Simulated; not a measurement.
# Energy of Ru along a strain of the cell

System: Ru (P6₃/mmc, 2 atoms in the cell).
Method: DFT PBEsol, scalar-relativistic, plane waves, PAW, PAW set soft_1, no spin polarisation.

The 9 runs differ only in the geometry, by a strain of the cell at fixed fractional positions. Against run 5, the strain is εzz = η. The structure derives from an entry of the Crystallography Open Database.

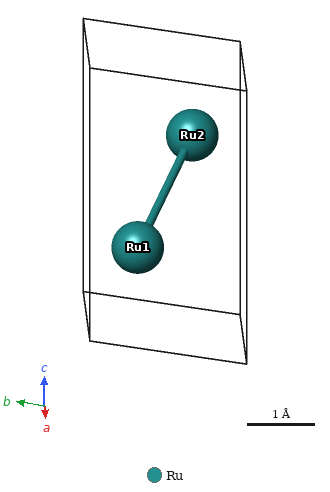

Figure 1. The structure of run 5 (ball-and-stick view of the cell of the calculation, seen at an oblique angle; atoms are numbered from 1 in the order of the input).

### Input of run 5
```yaml
crystal:
  lattice:
    - [2.652, 0.0, 0.0]
    - [-1.326, 2.2966993709, 0.0]
    - [0.0, 0.0, 4.2523798375]
  atoms:
    - { symbol: Ru, position: [0.3333333333, 0.6666666667, 0.25] }
    - { symbol: Ru, position: [0.6666666667, 0.3333333333, 0.75] }
basis:
  ecutwfc: 420
kpoints:
  mp_grid: { grid: [18, 18, 10] }
hamiltonian:
  xc: pbesol
  pseudopotentials: { kind: paw, paw: { folder: soft_1 } }
scf:
  occupations: { method: gaussian, width: 0.15 }
output:
  forces: true
  stress: true
  eigenvalues: true
```

Command:
```bash
dft run input.yaml --threads 1 --pin off --max-ram 2048MiB --backend cpu --events-out ev --progress --plain --runs-dir out
```

Run 3 differs from it as follows:
```diff
-    - [0.0, 0.0, 4.2523798375]
+    - [0.0, 0.0, 4.0483]
```

### Results, with one run withheld

| run | strain parameter η (%) | free energy per atom, from the lowest run given (meV) | pressure (GPa) |
| --- | --- | --- | --- |
| 1 | −9.5989 | 403.28 | 66.78 |
| 2 | −7.2002 | 223.62 | 48.80 |
| 3 | −4.7992 | ? | ? |
| 4 | −2.4005 | 29.84 | 20.96 |
| 5 | 0.0000 | 0.00 | 10.39 |
| 6 | 2.3991 | 5.60 | 1.64 |
| 7 | 7.2011 | 101.36 | −11.32 |
| 8 | 9.5998 | 180.67 | −15.97 |
| 9 | 12.0008 | 274.31 | −19.65 |

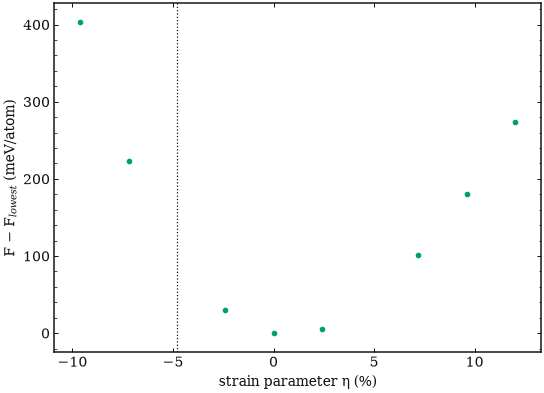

Figure 2. Free energy per atom of the runs given; the dotted line marks run 3.

What should run 3 give?

A cubic polynomial in the coordinate, fitted to the 8 runs given, misses them by at most 1.86 meV per atom. With x = η − 1.5002, it reads F = −1.2309 + 4.2431 x + 2.8506 x² − 0.072646 x³ (meV per atom). At run 3 it gives 103.32 meV per atom, and the run itself gives 101.76. The fit has its minimum at η = 0.7760 %. So low a polynomial doesn't follow these energies more closely.

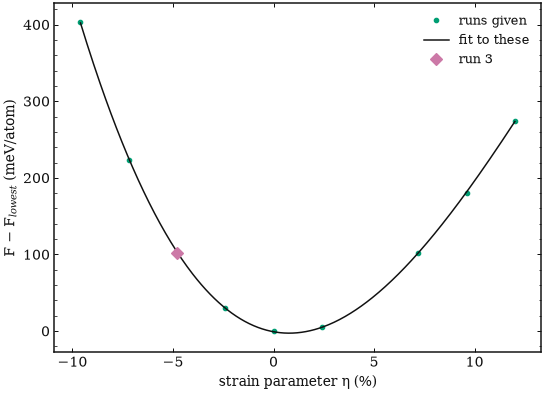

Figure 3. The fit and the withheld run.

### Output, shortened to warnings, some set-up lines, iterations and results (run 3)
```
Warning: [file] the record states the generating functional pbe (its physics header spells it `PBE`), which answers neither for hamiltonian.xc's functional nor for the pbesol family's — results may be inconsistent (PPs are generated against a specific XC)
Basis set: ecut = 420 eV, 487 PW (Γ), exchange–correlation on 36×36×60 points (8 copies of the dense FFT grid, shifted against one another)
Symmetry: 24 space group operations
k-points: 222 of 3240
Initial density: superposition of atomic densities (chi_scale 0.1, normalization cell)
[...]
SCF iter   1: F=—  HF=-11634.172718 eV  |F-HF|=—  |Δ(HF+E_count)|=         —  Δρ=1.31e-1  dr2=3.77e0  ethr=3.10e-3  ⟨swp⟩=5.0  Hψ=17486  notcnv=0
SCF iter   2: F=—  HF=-11633.228948 eV  |F-HF|=—  |Δ(HF+E_count)|=   9.44e-1  Δρ=7.00e-2  dr2=1.06e0  ethr=3.10e-3  ⟨swp⟩=2.4  Hψ=8952  notcnv=0  defer=44
SCF iter   3: F=—  HF=-11632.870118 eV  |F-HF|=—  |Δ(HF+E_count)|=   3.59e-1  Δρ=3.88e-3  dr2=1.44e-3  ethr=3.10e-3  ⟨swp⟩=2.0  Hψ=6996  notcnv=0  defer=44
SCF iter   4: F=—  HF=-11632.871396 eV  |F-HF|=—  |Δ(HF+E_count)|=   1.28e-3  Δρ=3.52e-4  dr2=8.33e-6  ethr=4.51e-6  ⟨swp⟩=2.4  Hψ=9285  notcnv=0  defer=37
SCF iter   5: F=—  HF=-11632.871412 eV  |F-HF|=—  |Δ(HF+E_count)|=   1.60e-5  Δρ=1.18e-4  dr2=2.31e-6  ethr=2.60e-8  ⟨swp⟩=2.0  Hψ=7919  notcnv=0  defer=37
SCF iter   6: F=-11632.871411 eV  HF=-11632.871411 eV  |F-HF|=3.29e-8  |Δ(HF+E_count)|=   8.07e-7  Δρ=1.93e-5  dr2=4.37e-8  ethr=3.13e-10  ⟨swp⟩=4.0  Hψ=20675  notcnv=0
SCF 1 converged in 6 iterations: F = -11632.871411 eV  dr2 = 4.37e-8
SCF converged after 6 iterations
Free energy (F): -11632.871411 eV
Harris-Foulkes:  -11632.871411 eV  (|F-HF|=3.29e-8)
Internal energy: -11632.854504 eV  (E = F + TS)
E sigma→0 (E₀):  -11632.862957 eV
Entropy (-TS):   -0.016907 eV (-8.454 meV/atom)
Fermi energy:    26.083704 eV
--- Per-component energies (eV) ---
  E_band       = -33.631720
  E_kinetic    = 929.970250
  E_local      = -2343.964311  (includes V_loc(G=0)·N_el)
  E_nonlocal   = 829.506893
  E_hartree    = 779.558320
  E_xc         = -341.743804
  E_vxc        = -433.759814  (∫ρ·V_xc dr)
  E_paw        = -6880.885338  (= ΣΔE_a)
  E_vpaw       = -574.501209  (= ΣTr[D̂ρ^β])
  E_aug_tail   = 0.001287  (compensation charges beyond the density's cutoff)
  E_ewald      = -4605.804392
  E_core_change = 0.506593  (= ΣΔE_core)
  E_smearing   = -0.016907  (= −TS)
  E_closure    = -0.000000  (closes the sum)
  Σ components = -11632.871411   (vs F -11632.871411, Δ=0.00e0)
--- Forces (eV/Å), atoms counted from 1 ---
  atom   1  Ru    -0.00000000     0.00000000     0.00000000
  atom   2  Ru     0.00000000    -0.00000000     0.00000000
  max |Σ_I F_I| component: 0.00e0 eV/Å
--- Stress (GPa, compression-positive) ---
       25.829773      -0.000000       0.000000
       -0.000000      25.829773       0.000000
        0.000000       0.000000      49.278962
  P = ⅓ Tr σ = 33.6462 GPa (336.462 kbar)
```

Warnings of the run: the PAW datasets were made with another functional.

Run times: 9 timed runs behind this (PBEsol single point; inputs of 2 atoms) took 1.6 to 2.1 s of wall time each (median 1.8 s), on one thread of AMD EPYC 9R45 (Zen 5). The hosts were shared with other jobs. The program was a development build.
